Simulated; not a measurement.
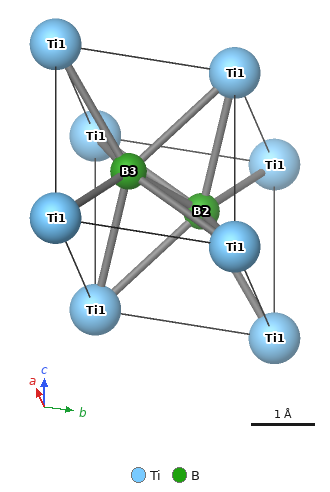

The input geometry (ball-and-stick view of the cell of the calculation, seen at an oblique angle; atoms are numbered from 1 in the order of the input). An atom can appear more than once, as a periodic image. Near neighbours in the periodic cell (some may lie outside the picture): Ti has 12 B at 2.38 Å; B has 3 B at 1.75 Å and 6 Ti at 2.38 Å.

## TiB$_{2}$: single-point calculation

The run: single-point calculation of TiB$_{2}$ (3 atoms in the cell). Method and program: DFT PBE, scalar-relativistic, plane waves, PAW; levels and slopes on a dense k mesh at the converged density, no spin polarisation.

The structure derives from an entry of the Crystallography Open Database. Figures and captions count atoms from 1; the log counts them from 0 in places.

**Input file**
```yaml
crystal:
  lattice:
    - [3.0292, 0.0, 0.0]
    - [-1.5146, 2.62336415, 0.0]
    - [0.0, 0.0, 3.2284]
  atoms:
    - { symbol: Ti, position: [0.0, 0.0, 0.0] }
    - { symbol: B, position: [0.33333333, 0.66666667, 0.5] }
    - { symbol: B, position: [0.66666667, 0.33333333, 0.5] }
basis:
  ecutwfc: 420
kpoints:
  mp_grid: { grid: [18, 18, 12] }
hamiltonian:
  xc: pbe
  pseudopotentials: { kind: paw }
scf:
  occupations: { method: gaussian, width: 0.05 }
output:
  forces: true
  eigenvalues: true
  eigenstates:
    nscf_kmesh: { grid: [30, 30, 24] }
    top_band: c6
    de_dk: true
    localisation: true
  stress: true
checkpoint:
  write: ck
  compress: false
  write_wavefunctions: false
  write_every: 100000
```

Run on 1 thread of Arm Neoverse N1, 98 GiB of memory available, shared host.

Command:
```bash
dft run input.yaml --threads 1 --pin off --max-ram 3072MiB --backend cpu --events-out ev --progress --plain --runs-dir out
```

**The program's output**
```
Engine: dft, aarch64-unknown-linux-gnu
Pseudopotentials: kind: paw
Pseudopotential: Ti, paw, valence charge 12, recommended cutoff 420 eV (normal), Ti.paw
Pseudopotential: B, paw, valence charge 3, recommended cutoff 420 eV (normal), B.paw
Functional definition: PBE
  parameter kappa = 0.804
  parameter beta = 0.06672455060314922
  exchange = pbe_x(kappa = kappa, mu = beta*pi^2/3)
  correlation = pbe_c(beta = beta)
Crystal: 3 atoms, lattice volume = 25.655 Å³
Basis set: ecut = 420 eV, 503 PW (Γ), exchange–correlation on 48×48×48 points (8 copies of the dense FFT grid, shifted against one another)
Bands: 13, of which v1, the nominal top of the filled ones, is band 9 counted from 1 (8 counted from 0)
Symmetry: 24 space group operations
Space group: P6/mmm (ITA 191), of the structure as read, at distance tolerance 2.9e-5 Å
k-points: 259 of 3888
Non-local potential: Ti, projectors of the file, l = 0: 3, l = 1: 2, l = 2: 3, l = 3: 1
Non-local potential: B, projectors of the file, l = 0: 2, l = 1: 2, l = 2: 1
PAW form: soft (Blöchl's): semilocal exchange-correlation on the pseudo side does not see the compensation charge
PAW one-centre angular grid: Ti, 590 points (default); XC on 64 Gauss nodes
PAW one-centre angular grid: B, 110 points (default); XC on 64 Gauss nodes
Initial density: superposition of atomic densities (neutral atoms: chi_scale 0, normalization atom), corrected by the library's trained network
Initial wavefunctions: pseudopotential atomic-orbital guess
Functional: x = pbe(κ = 0.804, μ = 0.2195149727645171), c = pbe(β = 0.06672455060314922)
SCF iter   1: F=—  HF=-2814.695662 eV  |F-HF|=—  |Δ(HF+E_count)|=         —  Δρ=2.95e-3  dr2=1.76e-3  ethr=1.77e-3  ⟨swp⟩=4.4  Hψ=16017  notcnv=0
preconditioner: auto → none  [metal: Δε(μ)=0.043 eV  Ē_g=8.109 eV  σ=0.050 eV  W_gap=0.41  n_scr=8 (ndim 8)  ℏωp=23.2 eV  f_vac=0.000  D(μ)=0.23/eV (n_scr^D=0)  sad-step TF]
SCF iter   2: F=—  HF=-2814.695113 eV  |F-HF|=—  |Δ(HF+E_count)|=   5.50e-4  Δρ=1.59e-3  dr2=5.37e-4  ethr=9.78e-6  ⟨swp⟩=1.7  Hψ=6174  notcnv=0
SCF iter   3: F=—  HF=-2814.695006 eV  |F-HF|=—  |Δ(HF+E_count)|=   1.07e-4  Δρ=1.39e-4  dr2=4.77e-6  ethr=2.98e-6  ⟨swp⟩=2.8  Hψ=5219  notcnv=0
SCF iter   4: F=—  HF=-2814.694997 eV  |F-HF|=—  |Δ(HF+E_count)|=   8.94e-6  Δρ=2.70e-5  dr2=1.81e-7  ethr=2.65e-8  ⟨swp⟩=2.8  Hψ=5356  notcnv=0
SCF iter   5: F=—  HF=-2814.694996 eV  |F-HF|=—  |Δ(HF+E_count)|=   1.33e-6  Δρ=4.34e-6  dr2=4.43e-9  ethr=1.00e-9  ⟨swp⟩=2.9  Hψ=5398  notcnv=0
SCF iter   6: F=—  HF=-2814.694996 eV  |F-HF|=—  |Δ(HF+E_count)|=  3.54e-10  Δρ=6.84e-7  dr2=1.18e-10  ethr=2.46e-11  ⟨swp⟩=2.9  Hψ=5602  notcnv=0
SCF iter   7: F=-2814.694996 eV  HF=-2814.694996 eV  |F-HF|=0.00e0  |Δ(HF+E_count)|=  3.46e-11  Δρ=1.21e-7  dr2=1.23e-12  ethr=1.00e-12  ⟨swp⟩=5.2  Hψ=12772  notcnv=0
SCF 1 converged in 7 iterations: F = -2814.694996 eV  dr2 = 1.23e-12
  greatest PAW one-centre occupation: 0.999 electrons in one spin orbital (limit 2), on the Ti atom at site 0 (counted from 0), in its partial waves of l = 0
```

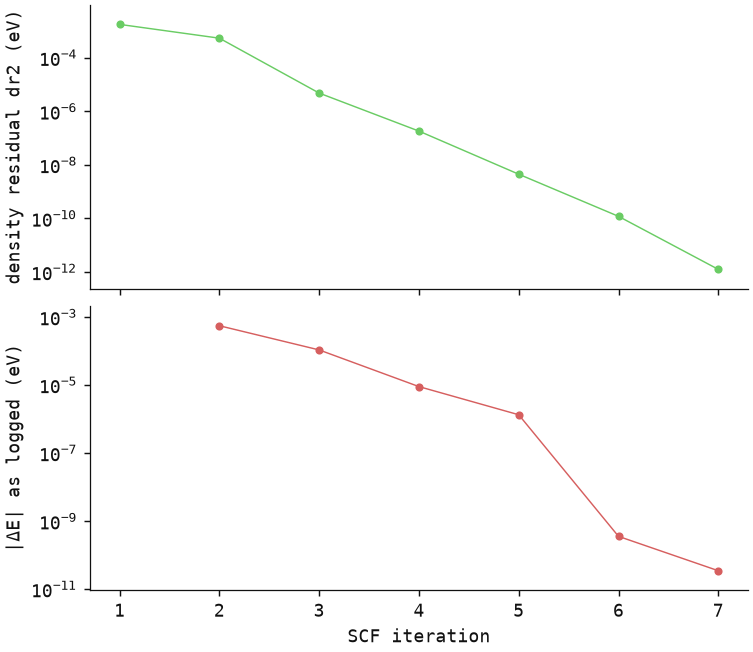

Convergence of the self-consistent field: density residual dr2 and size of the energy change against the SCF iteration. The residual falls at every step.

```
NSCF: frozen V_eff on 1183 k-points
SCF converged after 7 iterations
Free energy (F): -2814.694996 eV
Harris-Foulkes:  -2814.694996 eV  (|F-HF|=0.00e0)
Internal energy: -2814.694710 eV  (E = F + TS)
E sigma→0 (E₀):  -2814.694853 eV
Entropy (-TS):   -0.000286 eV (-0.095 meV/atom)
Fermi energy:    15.215492 eV
--- Per-component energies (eV) ---
  E_band       = -93.669691
  E_kinetic    = 375.995807
  E_local      = -787.423810  (includes V_loc(G=0)·N_el)
  E_nonlocal   = 28.806390
  E_hartree    = 333.827679
  E_xc         = -165.109075
  E_vxc        = -202.812297  (∫ρ·V_xc dr)
  E_paw        = -1204.608881  (= ΣΔE_a)
  E_vpaw       = -175.891255  (= ΣTr[D̂ρ^β])
  E_aug_tail   = 0.000100  (compensation charges beyond the density's cutoff)
  E_ewald      = -1396.182920
  E_smearing   = -0.000286  (= −TS)
  E_closure    = 0.000000  (closes the sum)
  Σ components = -2814.694996   (vs F -2814.694996, Δ=0.00e0)
--- Forces (eV/Å), atoms counted from 1 ---
  atom   1  Ti    -0.00000000     0.00000000     0.00000000
  atom   2  B      0.00000000     0.00000000     0.00000000
  atom   3  B     -0.00000000     0.00000000     0.00000000
  max |Σ_I F_I| component: 1.85e-17 eV/Å
--- Stress (GPa, compression-positive) ---
        0.496468       0.000000      -0.000000
        0.000000       0.496468      -0.000000
       -0.000000      -0.000000      -0.356455
  P = ⅓ Tr σ = 0.2122 GPa (2.122 kbar)
--- Band table (eV; the first three rows and the last of 259) ---
  k-point 0: bands = ["-41.7515", "-18.1114", "-17.7965", "-17.7965", "1.6568", "12.5656", "12.5656", "12.8405", "13.0572", "17.0689", "17.0689", "18.8251", "18.8251"]
  k-point 1: bands = ["-41.7505", "-18.1251", "-17.7954", "-17.7954", "1.7493", "11.8728", "12.6388", "12.6388", "13.9275", "16.8332", "16.8332", "18.6643", "18.6643"]
  k-point 2: bands = ["-41.7478", "-18.1622", "-17.7924", "-17.7924", "2.0171", "10.7514", "12.8561", "12.8561", "14.7913", "16.3216", "16.3216", "18.2153", "18.2153"]
  k-point 258: bands = ["-41.6760", "-18.2049", "-18.0502", "-18.0502", "6.5996", "6.5996", "9.4420", "12.0088", "12.0088", "17.6853", "19.4102", "19.4102", "19.6731"]
--- Fermi surface from the table of eigenstates, both spin states counted (twice the sheets' area in a run without spin) ---
  How far the three rows differ hints at the mesh's error and does not bound it.
  reading                E - E_F (eV)   area (Å⁻²)  resistivity times mean free path along x, y, z (Ω·m²), under one mean free path over the surface
  by tetrahedra                0.0279       12.824  2.2555e-15  2.2555e-15  2.6901e-15
  by the states' slopes       -0.0008       13.673  2.0990e-15  2.0990e-15  2.5714e-15
  on every second point        0.0700        6.639  4.3870e-15  4.3870e-15  5.1125e-15
```

**Summary**

```tsv
quantity	value
outcome	converged
space group (tolerance 0.01 Å)	P6/mmm (191)
electrons treated	18
free energy	−2814.6950 eV
Fermi energy	15.215 eV
pressure	0.21 GPa
largest force (length of the vector)	under 0.001 eV/Å
wall time	39 s
peak memory	0.47 GiB
```
